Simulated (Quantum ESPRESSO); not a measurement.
# SiC (Moissanite 3C): converging a phonon run, part 4 of 4

Which settings are enough for the phonons of SiC (Moissanite 3C)?

Quantum ESPRESSO 7.5; DFT LDA, scalar-relativistic, plane waves, PseudoDojo norm-conserving pseudopotentials.

So far. Step 16 (Linear response at Γ, k mesh 12×12×12): The highest optical mode without the LO-TO term lies at 798.1 cm⁻¹, -0.0 from the run before. Step 18 (Zone-centre response, k mesh 14×14×14): The highest optical mode without the LO-TO term lies at 798.1 cm⁻¹, +0.0 from the run before. The relaxed cell has a = 4.326 Å (conventional setting).

### Step 20. Linear response at Γ, k mesh 16×16×16

It starts from a fresh copy of the ground state of step 19.

The input, ph.in:

```
phonons
&inputph
   prefix = 'x'
   outdir = './tmp'
   fildyn = 's.dyn'
   tr2_ph = 1.0d-18
   epsil = .true.
/
0.000000000000 0.000000000000 0.000000000000
```

Command:

```
$ OMP_NUM_THREADS=1 mpirun -n 4 ph.x -nk 4 -in ph.in > ph.out
```

The program printed:

```text
[banners, grids, parts of the stress and lines that vanish by symmetry left out]
[banner, memory and clock lines left out]
Program PHONON v.7.5

[...]
Exchange-correlation= PW
                           (   1   4   0   0   0   0   0)
[...]
kinetic-energy cut-off    =      90.0000  Ry
     charge density cut-off    =     360.0000  Ry
     convergence threshold     =      1.0E-18
[...]
Exchange-correlation= PW
                           (   1   4   0   0   0   0   0)
[...]
q = (   0.0000000   0.0000000   0.0000000 )
     25 Sym.Ops. (with q -> -q+G )
     G cutoff =  304.6420  (  15665 G-vectors)     FFT grid: ( 36, 36, 36)
     number of k points=   145
[...]
Mode symmetry, T_d (-43m)  point group:
[...]
Dielectric constant
[...]
End of electric fields calculation
          Dielectric constant in cartesian axis
          (       6.869701787      -0.000000000      -0.000000000 )
[...]
Ey  (       -0.00000        2.72239        0.00000 )
      Ez  (       -0.00000        0.00000        2.72239 )
           atom    2  C     Mean Z*:       -2.72242
      Ex  (       -2.72242       -0.00000        0.00000 )
      Ey  (       -0.00000       -2.72242       -0.00000 )
      Ez  (        0.00000       -0.00000       -2.72242 )
          Effective charges Sum: Mean:       -0.00003
[...]
Effective charges (d Force / dE) in cartesian axis with asr applied:
           atom    1  Si    Mean Z*:        2.72240
[...]
atom    2  C     Mean Z*:       -2.72240
[...]
q = (    0.000000000   0.000000000   0.000000000 )
[...]
freq (    1) =       0.045656 [THz] =       1.522912 [cm-1]
     freq (    2) =       0.045656 [THz] =       1.522912 [cm-1]
     freq (    3) =       0.045656 [THz] =       1.522912 [cm-1]
     freq (    4) =      23.926501 [THz] =     798.102152 [cm-1]
     freq (    5) =      23.926501 [THz] =     798.102152 [cm-1]
     freq (    6) =      23.926501 [THz] =     798.102152 [cm-1]
[...]
Mode symmetry, T_d (-43m)  point group:
     freq (   1-   3) =          1.5  [cm-1]   --> T_2  G_15 P_4   I+R
     freq (   4-   6) =        798.1  [cm-1]   --> T_2  G_15 P_4   I+R
```

Run time: 1.9 min. Hardware: 4 MPI ranks of Arm Neoverse V2, shared host.

The highest optical mode without the LO-TO term lies at 798.1 cm⁻¹, +0.0 from the run before.

### Step 21. The series together: k divisions

No sum rule. Series, by row:

| k divisions (longest) | mode 1 (cm⁻¹) | mode 2 (cm⁻¹) | mode 3 (cm⁻¹) | mode 4 (cm⁻¹) | mode 5 (cm⁻¹) | mode 6 (cm⁻¹) | mean ε∞ | pressure (GPa) | CPU time (s) |
| --- | --- | --- | --- | --- | --- | --- | --- | --- | --- |
| 4 | 0.51 | 0.51 | 0.51 | 800.8 | 800.8 | 800.8 | 9.313 | 0.41 | 38.8 |
| 6 | -0.99 | -0.99 | -0.99 | 798.5 | 798.5 | 798.5 | 7.466 | 0.05 | 66.5 |
| 8 | -0.74 | -0.74 | -0.74 | 798.2 | 798.2 | 798.2 | 7.021 | 0.01 | 117.9 |
| 10 | 0.93 | 0.93 | 0.93 | 798.1 | 798.1 | 798.1 | 6.908 | 0.01 | 177.1 |
| 12 | -0.95 | -0.95 | -0.95 | 798.1 | 798.1 | 798.1 | 6.879 | 0.01 | 261.7 |
| 14 | 0.97 | 0.97 | 0.97 | 798.1 | 798.1 | 798.1 | 6.872 | 0.01 | 372 |
| 16 | 1.52 | 1.52 | 1.52 | 798.1 | 798.1 | 798.1 | 6.87 | 0.01 | 516.8 |

Shifts of the modes along the series. Frequency less that of the tightest run, optical mode 1 against k divisions:

| k divisions | frequency less that of the tightest run, optical mode 1 (cm⁻¹) |
| --- | --- |
| 4.00 | 2.66 |
| 6.00 | 0.39 |
| 8.00 | 0.06 |
| 10.00 | 0.01 |
| 12.00 | 0 |
| 14.00 | 0 |
| 16.00 | 0 |

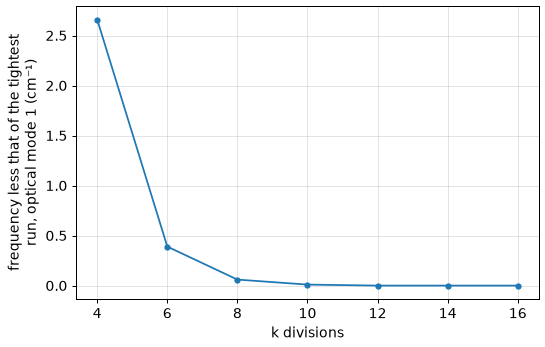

Frequency less that of the tightest run, optical mode 1, plotted against k divisions.

The optical modes lie up to 2.7 cm⁻¹ from the reference run of the series, and 0.00 cm⁻¹ in the run next to it. These are the frequencies of ph.x before the sum rule.

### Step 22. Outcome

- space group after relaxation: F-43m
- volume per atom: 10.1 Å³
- gap on the k-mesh: 1.31 eV
- highest optical zone-centre mode (no LO-TO term): 798.1 cm⁻¹
- highest mode moved by the LO-TO term: 973.9 cm⁻¹
- mean high-frequency dielectric constant: 6.88
- largest Born charge in size (third of the trace): 2.72 e
- mean static dielectric constant: 10.2
- imaginary optical modes at the zone centre (no q mesh in this session): none
- shift between the two tightest values of k divisions: 0 cm⁻¹

What this shows: The step to the tightest k divisions moves no mode (acoustic ones at Γ apart) by more than 0.05 cm⁻¹, and from k divisions 6 on these modes hold within 1 cm⁻¹ of the tightest run. Over the series in k divisions the highest listed mode runs from 798.1 to 800.8 cm⁻¹ and the CPU time spans a factor of 13. At the LDA level the optical modes of SiC (Moissanite 3C) at the zone centre (no LO-TO term) lie at 798 cm⁻¹. Along the directions run, the highest mode that the macroscopic field moves lies at 974 cm⁻¹. Lattice motion raises the mean dielectric constant from 6.879 to 10.24. The Lyddane-Sachs-Teller relation holds: (ωLO/ωTO)² is 1.49 and ε₀/ε∞ is 1.49. These are harmonic frequencies at zero temperature: anharmonic shifts and linewidths and thermal expansion are left out.

Computed beside measured:

| quantity | measured | LDA PseudoDojo norm-conserving, Quantum ESPRESSO |
| --- | --- | --- |
| lattice constant a (Å) | 4.357 | 4.326 (-0.7 %) |
| ε∞ (mean of the tensor) | 6.49 | 6.88 (+6.0 %) |
| Raman mode, TO at Gamma (degenerate … (cm⁻¹) | 796 | 798 (+0.3 %) |
| infrared mode, TO at Gamma (cm⁻¹) | 797.5 | 798 (+0.1 %) |

Measured values from arxiv:1210.3244 (2012), arxiv:astro-ph/9903031 (1999), arxiv:cond-mat/0701342 (2007) and arxiv:0803.1210 (2008).

How well it matches: The lattice constant a is off by -0.7 %: fair agreement. The ε∞ is off by +6.0 %: good agreement. The Raman mode is off by +0.3 %: good agreement. The infrared mode is off by +0.1 %: good agreement. The grades are ours: good and fair within 0.7 and 1.5 % for the lattice constant a, 7 and 18 % for the ε∞, 3 and 7 % for the Raman mode and 3 and 7 % for the infrared mode. Zero-point motion and thermal expansion (measured at up to 300 K) are not in the computed lattice constants, Raman mode and infrared mode.

[Host names and launcher messages were left out of these logs when they were recorded.]

[Logs are printed without paths, hosts, clocks, repeated set-up lines and the standing remarks that a program may print on its own settings, such as how far it seeks lower states.]

[Hosts, paths, dates, database ids (printed as entryN), source tags and the programs' standing remarks are cut or masked in the printed files.]
